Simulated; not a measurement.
# BGeNH+ (quintet): inputs that go wrong

3 inputs are run for BGeNH+ (quintet) as typed; the log has to tell whether the result can be used and what must change.

The runs use an electronic-structure code, Gaussian basis; the settings change from run to run.

27 further runs of the same task are left out: 12 that didn't finish, 15 set aside as unsound or not needed. Runs told in other sessions of the task aren't counted.

**1. The system**

The geometry is a PBE0/def2-TZVP stationary point (not a proven minimum) of the parent state, kept for this charge and spin. No spin-orbit coupling is included. The filled d shell of Ge may be among the frozen orbitals whatever the setting's name suggests.

4 atoms, charge 1, spin multiplicity 5.

Atoms are counted from 1 here; the program's logs count them from 0.

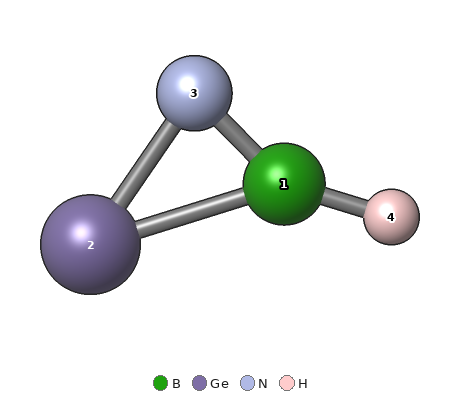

The geometry (boron green, germanium purple, nitrogen light blue, hydrogen pink); atoms are numbered from 1 in the order of the file.

As a file:

```xyz
4
BGeHN
B     0.00000    0.53535    1.57448
Ge    0.00000    0.04935   -0.50799
N     0.00000   -0.77047    1.24861
H     0.00000    1.40803    2.37082
```

**2. Attempt 1**

Input file in.yaml:

```yaml
crystal:
  periodic: [false, false, false]
  atoms:
    - {symbol: B, position_ang: [0.000000, 0.535353, 1.574476]}
    - {symbol: Ge, position_ang: [0.000000, 0.049350, -0.507987]}
    - {symbol: N, position_ang: [0.000000, -0.770467, 1.248606]}
    - {symbol: H, position_ang: [0.000000, 1.408034, 2.370817]}
basis:
  gaussian: {orbitals: def2-SVP}
total_charge: 1
magnetization: {spin_polarized: false, initial_magnetization: 4}
correlation: {active_space: {window: {electrons: 6, orbitals: 6}, states: [{multiplicity: 5, weights: [1, 1]}], root: 2}}
```

Command:

```bash
> dft run in.yaml --threads 1 --pin off --events-out ev --progress --plain --max-ram 2393MiB
```

The log of the run:

```text
Error: the active space averages no state 2, counted from zero
```

Wall time 0.03 s (1 thread of Arm Neoverse N1, shared host).

Diagnosis: The run was refused. The root asked for lies beyond the states averaged. Fix: average more states or name a lower root.

**3. Attempt 2**

Input file in.yaml:

```yaml
crystal:
  periodic: [false, false, false]
  atoms:
    - {symbol: B, position_ang: [0.000000, 0.535353, 1.574476]}
    - {symbol: Ge, position_ang: [0.000000, 0.049350, -0.507987]}
    - {symbol: N, position_ang: [0.000000, -0.770467, 1.248606]}
    - {symbol: H, position_ang: [0.000000, 1.408034, 2.370817]}
basis:
  gaussian: {orbitals: cc-pVDZ}
total_charge: 1
magnetization: {spin_polarized: false, initial_magnetization: 4}
correlation: {method: fic_mrcisd_q, electrons: outside_noble_gas, active_space: {window: {electrons: 6, orbitals: 6}, states: [{multiplicity: 5, irrep: T2g, weights: [1]}]}}
accuracy: high
```

The command is unchanged.

The log of the run:

```text
Functional definition: HF
  name "HF"
  cite "Fock, Z. Phys. 61, 126 (1930) doi:10.1007/BF01340294"
  parent pbe
  exchange = exact_x
  correlation = 0
the irreps are read with x along [0.000, 1.000, 0.000], y along [0.000, 0.000, 1.000] and z along [1.000, 0.000, 0.000] of the geometry given
1281 factors; integrals over basis functions are off by at most 4.4e-9 eV
mean field evaluation 1: about -58624.1827 eV, gradient 3.0e1 eV
mean field evaluation 2: about -58624.3138 eV, gradient 3.0e1 eV
mean field evaluation 4: about -58629.1259 eV, gradient 4.1e0 eV
mean field evaluation 8: about -58629.3771 eV, gradient 8.8e-1 eV
mean field evaluation 16: about -58629.4007 eV, gradient 1.8e-8 eV
mean field evaluation 32: about -58626.2868 eV, gradient 7.6e0 eV
mean field -58629.40068676 eV, -2154.5907348033 hartree, gradient 2.8e-8 eV, S^2 6.000000; 4 other end points of the search recorded, 0 dependent functions left out
reference -58629.40068676 eV, -2154.5907348033 hartree; 24, 20 occupied and 36, 40 virtual orbitals, 1281 factors
Error: the irrep T2g is not accepted for these orbitals, which take A', A'', or 1 to 2
```

Wall time 4.5 s (1 thread of Arm Neoverse N1, shared host).

**Diagnosis.** The run stopped with an error. The symmetry label isn't among those of the (sub)group in which the program labels its orbitals. Fix: name an irrep that the log lists.

**4. Attempt 3**

Input file in.yaml:

```yaml
crystal:
  periodic: [false, false, false]
  atoms:
    - {symbol: B, position_ang: [0.000000, 1.011657, 2.975287]}
    - {symbol: Ge, position_ang: [0.000000, 0.093257, -0.959943]}
    - {symbol: N, position_ang: [0.000000, -1.455951, 2.359491]}
    - {symbol: H, position_ang: [0.000000, 2.660762, 4.480133]}
basis:
  gaussian: {orbitals: STO-3G}
total_charge: 1
magnetization: {spin_polarized: false, initial_magnetization: 4}
correlation: {method: ccsdt_q, electrons: outside_noble_gas}
```

Same command.

The log of the run:

```text
Functional definition: HF
  name "HF"
  cite "Fock, Z. Phys. 61, 126 (1930) doi:10.1007/BF01340294"
  parent pbe
  exchange = exact_x
  correlation = 0
369 factors; integrals over basis functions are off by at most 3.7e-8 eV
mean field evaluation 1: about -57946.4453 eV, gradient 1.4e1 eV
mean field evaluation 2: about -57946.4796 eV, gradient 1.4e1 eV
mean field evaluation 4: about -57948.9830 eV, gradient 1.1e1 eV
mean field evaluation 8: about -57949.3896 eV, gradient 1.1e1 eV
mean field evaluation 16: about -57951.7921 eV, gradient 4.5e-4 eV
mean field evaluation 32: about -57950.3652 eV, gradient 4.3e0 eV
mean field evaluation 64: about -57951.7762 eV, gradient 9.8e-7 eV
mean field evaluation 96: about -57953.1819 eV, gradient 5.7e-6 eV
mean field evaluation 128: about -57952.7773 eV, gradient 1.2e0 eV
mean field evaluation 160: about -57952.4203 eV, gradient 6.5e0 eV
mean field evaluation 192: about -57950.6641 eV, gradient 1.3e0 eV
mean field evaluation 224: about -57952.2062 eV, gradient 1.7e0 eV
mean field evaluation 256: about -57950.5128 eV, gradient 6.1e-1 eV
mean field evaluation 288: about -57950.8257 eV, gradient 3.9e-4 eV
mean field evaluation 320: about -57950.6429 eV, gradient 3.5e-1 eV
mean field evaluation 352: about -57950.5158 eV, gradient 8.0e-1 eV
mean field evaluation 384: about -57950.5050 eV, gradient 1.8e-1 eV
mean field evaluation 416: about -57950.8114 eV, gradient 6.9e-4 eV
mean field evaluation 448: about -57949.8250 eV, gradient 1.6e0 eV
mean field evaluation 480: about -57948.4117 eV, gradient 8.3e0 eV
mean field evaluation 512: about -57949.7590 eV, gradient 1.3e0 eV
mean field evaluation 544: about -57949.7657 eV, gradient 6.4e-1 eV
mean field evaluation 576: about -57949.9380 eV, gradient 1.3e-1 eV
mean field evaluation 608: about -57949.7282 eV, gradient 5.1e-3 eV
mean field evaluation 640: about -57949.6115 eV, gradient 5.9e0 eV
mean field evaluation 672: about -57950.7696 eV, gradient 6.6e-1 eV
mean field evaluation 704: about -57950.7329 eV, gradient 2.2e-2 eV
mean field evaluation 736: about -57950.8114 eV, gradient 6.8e-4 eV
mean field -57953.18191398 eV, -2129.7401532612 hartree, gradient 1.2e-6 eV, S^2 6.000000; 34 other end points of the search recorded, 0 dependent functions left out
mean field evaluation 768: about -57955.4656 eV, gradient 1.4e-1 eV
mean field evaluation 800: about -57955.5338 eV, gradient 2.1e-3 eV
mean field evaluation 832: about -57955.5258 eV, gradient 2.3e-3 eV
mean field evaluation 864: about -57955.5257 eV, gradient 4.3e-2 eV
mean field evaluation 896: about -57955.1481 eV, gradient 2.4e-2 eV
mean field evaluation 928: about -57955.4572 eV, gradient 3.2e-2 eV
mean field evaluation 960: about -57955.5258 eV, gradient 1.8e-5 eV
mean field evaluation 992: about -57955.4574 eV, gradient 4.4e-2 eV
mean field evaluation 1024: about -57955.5095 eV, gradient 1.5e-1 eV
mean field evaluation 1056: about -57952.8622 eV, gradient 9.4e-1 eV
mean field evaluation 1088: about -57955.1173 eV, gradient 2.7e-6 eV
mean field evaluation 1120: about -57955.1261 eV, gradient 9.2e-3 eV
mean field evaluation 1152: about -57953.3172 eV, gradient 9.4e-1 eV
mean field evaluation 1184: about -57953.4416 eV, gradient 2.0e-1 eV
mean field evaluation 1216: about -57953.4340 eV, gradient 1.8e-1 eV
mean field evaluation 1248: about -57953.4837 eV, gradient 5.9e-2 eV
mean field evaluation 1280: about -57953.4841 eV, gradient 9.5e-5 eV
mean field evaluation 1312: about -57949.3178 eV, gradient 6.3e0 eV
mean field evaluation 1344: about -57950.7991 eV, gradient 3.0e-1 eV
mean field evaluation 1376: about -57950.6677 eV, gradient 4.1e-1 eV
mean field evaluation 1408: about -57950.7285 eV, gradient 2.4e-1 eV
mean field evaluation 1440: about -57950.7768 eV, gradient 5.1e-1 eV
mean field evaluation 1472: about -57953.4841 eV, gradient 2.5e-6 eV
mean field -57953.49328700 eV, -2129.7515960088 hartree, gradient 3.9e-9 eV, S^2 6.000000; 48 other end points of the search recorded, 0 dependent functions left out
mean field evaluation 1504: about -57955.5164 eV, gradient 5.3e-1 eV
mean field evaluation 1536: about -57955.4656 eV, gradient 1.4e-1 eV
mean field evaluation 1568: about -57955.5337 eV, gradient 6.9e-3 eV
mean field evaluation 1600: about -57955.1173 eV, gradient 2.2e-3 eV
mean field evaluation 1632: about -57955.3926 eV, gradient 4.3e-1 eV
mean field evaluation 1664: about -57955.4929 eV, gradient 1.6e-1 eV
mean field evaluation 1696: about -57955.5338 eV, gradient 5.7e-3 eV
mean field evaluation 1728: about -57955.5258 eV, gradient 2.5e-3 eV
mean field evaluation 1760: about -57955.0967 eV, gradient 7.3e-1 eV
mean field evaluation 1792: about -57954.6048 eV, gradient 1.0e0 eV
mean field evaluation 1824: about -57955.5369 eV, gradient 1.0e-2 eV
mean field evaluation 1856: about -57955.1774 eV, gradient 2.2e-3 eV
mean field evaluation 1888: about -57953.3900 eV, gradient 6.5e-2 eV
mean field evaluation 1920: about -57953.4836 eV, gradient 2.0e-2 eV
determinant -57953.49328700 eV, -2129.7515960088 hartree, with singles and doubles -57957.88469727 eV, -2129.9129773596 hartree
determinant -57953.48409465 eV, -2129.7512581960 hartree, with singles and doubles -57957.87583234 eV, -2129.9126515794 hartree
determinant -57953.38405043 eV, -2129.7475816389 hartree, with singles and doubles -57957.78468134 eV, -2129.9093018420 hartree
determinant -57953.18191398 eV, -2129.7401532612 hartree, with singles and doubles -57956.50847179 eV, -2129.8624020060 hartree
determinant -57952.44290490 eV, -2129.7129951784 hartree, with singles and doubles -57955.68021912 eV, -2129.8319642818 hartree
determinant -57952.30772428 eV, -2129.7080273823 hartree, with singles and doubles -57955.49698043 eV, -2129.8252303842 hartree
determinant -57951.79206651 eV, -2129.6890773087 hartree, with singles and doubles -57957.12133672 eV, -2129.8849243766 hartree
determinant -57951.77616244 eV, -2129.6884928449 hartree, with singles and doubles -57957.11314652 eV, -2129.8846233925 hartree
determinant -57951.69520810 eV, -2129.6855178279 hartree, with singles and doubles -57957.16120955 eV, -2129.8863896762 hartree
determinant -57950.83385681 eV, -2129.6538637516 hartree, with singles and doubles -57953.38562695 eV, -2129.7476395749 hartree
determinant -57950.82569172 eV, -2129.6535636903 hartree, with singles and doubles -57953.31076077 eV, -2129.7448882934 hartree
determinant -57950.82431764 eV, -2129.6535131936 hartree, with singles and doubles -57953.30968763 eV, -2129.7448488561 hartree
determinant -57950.81141165 eV, -2129.6530389075 hartree, with singles and doubles -57953.37211724 eV, -2129.7471431022 hartree
determinant -57950.76081605 eV, -2129.6511795533 hartree, with singles and doubles -57953.21146420 eV, -2129.7412392119 hartree
determinant -57950.74464102 eV, -2129.6505851318 hartree, with singles and doubles -57953.25539058 eV, -2129.7428534763 hartree
determinant -57950.74209707 eV, -2129.6504916434 hartree, with singles and doubles -57953.35166304 eV, -2129.7463914240 hartree
determinant -57950.70886430 eV, -2129.6492703616 hartree, with singles and doubles -57953.15857702 eV, -2129.7392956436 hartree
determinant -57950.67770598 eV, -2129.6481253146 hartree, with singles and doubles -57953.25681912 eV, -2129.7429059742 hartree
determinant -57950.66030868 eV, -2129.6474859757 hartree, with singles and doubles -57953.16539786 eV, -2129.7395463050 hartree
determinant -57950.55073035 eV, -2129.6434590462 hartree, with singles and doubles -57953.06693978 eV, -2129.7359280371 hartree
determinant -57950.54476792 eV, -2129.6432399309 hartree, with singles and doubles -57952.95020057 eV, -2129.7316379504 hartree
determinant -57950.51085260 eV, -2129.6419935658 hartree, with singles and doubles -57953.02482094 eV, -2129.7343801983 hartree
determinant -57950.50416520 eV, -2129.6417478087 hartree, with singles and doubles -57953.04364584 eV, -2129.7350720008 hartree
determinant -57949.93566427 eV, -2129.6208557846 hartree, with singles and doubles -57952.48386085 eV, -2129.7145002819 hartree
determinant -57949.80695064 eV, -2129.6161256462 hartree, with singles and doubles -57952.44884729 eV, -2129.7132135573 hartree
determinant -57949.79343781 eV, -2129.6156290587 hartree, with singles and doubles -57952.49868713 eV, -2129.7150451374 hartree
determinant -57949.72818489 eV, -2129.6132310581 hartree, with singles and doubles -57952.13106639 eV, -2129.7015353247 hartree
determinant -57953.49328700 eV, -2129.7515960088 hartree, with singles and doubles -57957.90244216 eV, -2129.9136294722 hartree
determinant -57953.48409465 eV, -2129.7512581960 hartree, with singles and doubles -57957.89391080 eV, -2129.9133159503 hartree
determinant -57953.38405043 eV, -2129.7475816389 hartree, with singles and doubles -57957.81886699 eV, -2129.9105581413 hartree
determinant -57953.48409465 eV, -2129.7512581960 hartree, with singles and doubles -57957.87583260 eV, -2129.9126515889 hartree
determinant -57953.48409465 eV, -2129.7512581960 hartree, with singles and doubles -57957.89392415 eV, -2129.9133164411 hartree
determinant -57951.96710266 eV, -2129.6955097687 hartree, with singles and doubles -57957.77992604 eV, -2129.9091270879 hartree
determinant -57951.96710266 eV, -2129.6955097687 hartree, with singles and doubles -57957.81641808 eV, -2129.9104681456 hartree
unrestricted determinant -57955.53378319 eV, -2129.8265828604 hartree, S^2 6.8263
16 core orbitals not correlated, not the lowest: weight in the atoms' cores, before any rotation towards them, 1.000 or more for the frozen orbitals, at most 0.000 for the correlated occupied ones
reference -57953.49328700 eV, -2129.7515960088 hartree; 8, 4 occupied and 5, 9 virtual orbitals, 369 factors
second order -2.36662990 eV of doubles, -0.01057528 eV of singles
cycle   1  -3.10541898 eV  change    -1.1e0 eV  update   1.5e-1
cycle   2  -3.69635018 eV  change   -5.9e-1 eV  update   8.7e-2
cycle   3  -4.01147656 eV  change   -3.2e-1 eV  update   5.1e-2
cycle   4  -4.28917412 eV  change   -2.8e-1 eV  update   3.2e-2
cycle   5  -4.41856168 eV  change   -1.3e-1 eV  update   2.0e-2
cycle   6  -4.41283680 eV  change    5.7e-3 eV  update   1.0e-2
cycle   7  -4.42812234 eV  change   -1.5e-2 eV  update   7.9e-3
cycle   8  -4.45733276 eV  change   -2.9e-2 eV  update   6.6e-3
cycle   9  -4.43330031 eV  change    2.4e-2 eV  update   5.2e-3
cycle  10  -4.43358025 eV  change   -2.8e-4 eV  update   4.3e-3
cycle  11  -4.44383595 eV  change   -1.0e-2 eV  update   3.4e-3
cycle  12  -4.44757144 eV  change   -3.7e-3 eV  update   2.8e-3
cycle  13  -4.45152450 eV  change   -4.0e-3 eV  update   2.1e-3
cycle  14  -4.45176141 eV  change   -2.4e-4 eV  update   1.9e-3
cycle  15  -4.45197985 eV  change   -2.2e-4 eV  update   1.7e-3
cycle  16  -4.45251715 eV  change   -5.4e-4 eV  update   1.0e-3
cycle  17  -4.45301720 eV  change   -5.0e-4 eV  update   7.3e-4
cycle  18  -4.45340644 eV  change   -3.9e-4 eV  update   5.8e-4
cycle  19  -4.45343166 eV  change   -2.5e-5 eV  update   5.2e-4
cycle  20  -4.45331052 eV  change    1.2e-4 eV  update   4.3e-4
cycle  21  -4.45320315 eV  change    1.1e-4 eV  update   3.8e-4
cycle  22  -4.45313239 eV  change    7.1e-5 eV  update   3.7e-4
cycle  23  -4.45328600 eV  change   -1.5e-4 eV  update   3.7e-4
cycle  24  -4.45350362 eV  change   -2.2e-4 eV  update   2.8e-4
cycle  25  -4.45375195 eV  change   -2.5e-4 eV  update   2.3e-4
cycle  26  -4.45381996 eV  change   -6.8e-5 eV  update   2.2e-4
cycle  27  -4.45384729 eV  change   -2.7e-5 eV  update   2.1e-4
cycle  28  -4.45380761 eV  change    4.0e-5 eV  update   1.8e-4
cycle  29  -4.45385600 eV  change   -4.8e-5 eV  update   1.5e-4
cycle  30  -4.45392991 eV  change   -7.4e-5 eV  update   1.2e-4
cycle  31  -4.45409591 eV  change   -1.7e-4 eV  update   9.7e-5
cycle  32  -4.45421163 eV  change   -1.2e-4 eV  update   8.8e-5
cycle  33  -4.45430625 eV  change   -9.5e-5 eV  update   7.4e-5
cycle  34  -4.45433738 eV  change   -3.1e-5 eV  update   4.1e-5
cycle  35  -4.45434649 eV  change   -9.1e-6 eV  update   3.4e-5
cycle  36  -4.45432784 eV  change    1.9e-5 eV  update   2.7e-5
cycle  37  -4.45432141 eV  change    6.4e-6 eV  update   2.5e-5
cycle  38  -4.45431659 eV  change    4.8e-6 eV  update   2.0e-5
cycle  39  -4.45432412 eV  change   -7.5e-6 eV  update   1.1e-5
cycle  40  -4.45432322 eV  change    9.0e-7 eV  update   9.6e-6
cycle  41  -4.45432665 eV  change   -3.4e-6 eV  update   8.5e-6
cycle  42  -4.45432505 eV  change    1.6e-6 eV  update   7.7e-6
cycle  43  -4.45431941 eV  change    5.6e-6 eV  update   6.1e-6
cycle  44  -4.45431328 eV  change    6.1e-6 eV  update   4.4e-6
cycle  45  -4.45430887 eV  change    4.4e-6 eV  update   4.0e-6
cycle  46  -4.45430517 eV  change    3.7e-6 eV  update   3.7e-6
cycle  47  -4.45430476 eV  change    4.1e-7 eV  update   2.7e-6
cycle  48  -4.45430487 eV  change   -1.1e-7 eV  update   2.5e-6
cycle  49  -4.45430459 eV  change    2.8e-7 eV  update   1.5e-6
cycle  50  -4.45430371 eV  change    8.8e-7 eV  update   1.3e-6
cycle  51  -4.45430282 eV  change    8.9e-7 eV  update   1.2e-6
cycle  52  -4.45430251 eV  change    3.1e-7 eV  update   1.1e-6
cycle  53  -4.45430203 eV  change    4.7e-7 eV  update   1.1e-6
cycle  54  -4.45430101 eV  change    1.0e-6 eV  update   7.8e-7
cycle  55  -4.45430095 eV  change    5.7e-8 eV  update   5.9e-7
perturbative correction -0.00033998 eV, -0.0000124940 hartree
WARN: these amplitudes may be one of several solutions (largest doubles amplitude 0.32, level shift 2.31 eV)
Total energy: -57957.94792793 eV, -2129.9153010434 hartree
```

Wall time 44 s (1 thread of Arm Neoverse N1, shared host).

**Diagnosis.** The run converged, which proves nothing about the input. The coordinates are scaled by the bohr-ångström factor. The shortest distance is 2.23 Å, against 1.18 Å in the geometry of step 1. Its energy belongs to another geometry. Fix: restore the coordinates in ångström.

**5. How the runs ended**

```csv
attempt,level,ended,cause,time
1,"CASSCF(6,6)/def2-SVP",refused,the root asked for lies beyond the states averaged,0.03 s
2,"MRCISD+Q(6,6)/cc-pVDZ",stopped by an error,the symmetry label isn't among those of the (sub)group in which the program labels its orbitals,4.5 s
3,CCSDT(Q) on ROHF/STO-3G,converged,the coordinates are scaled by the bohr-ångström factor,44 s
```

1 refused, 1 stopped by an error, 1 converged. The input that converges on a wrong geometry or spin is the dangerous one: no error points at it, so geometry and ⟨S²⟩ have to be checked.
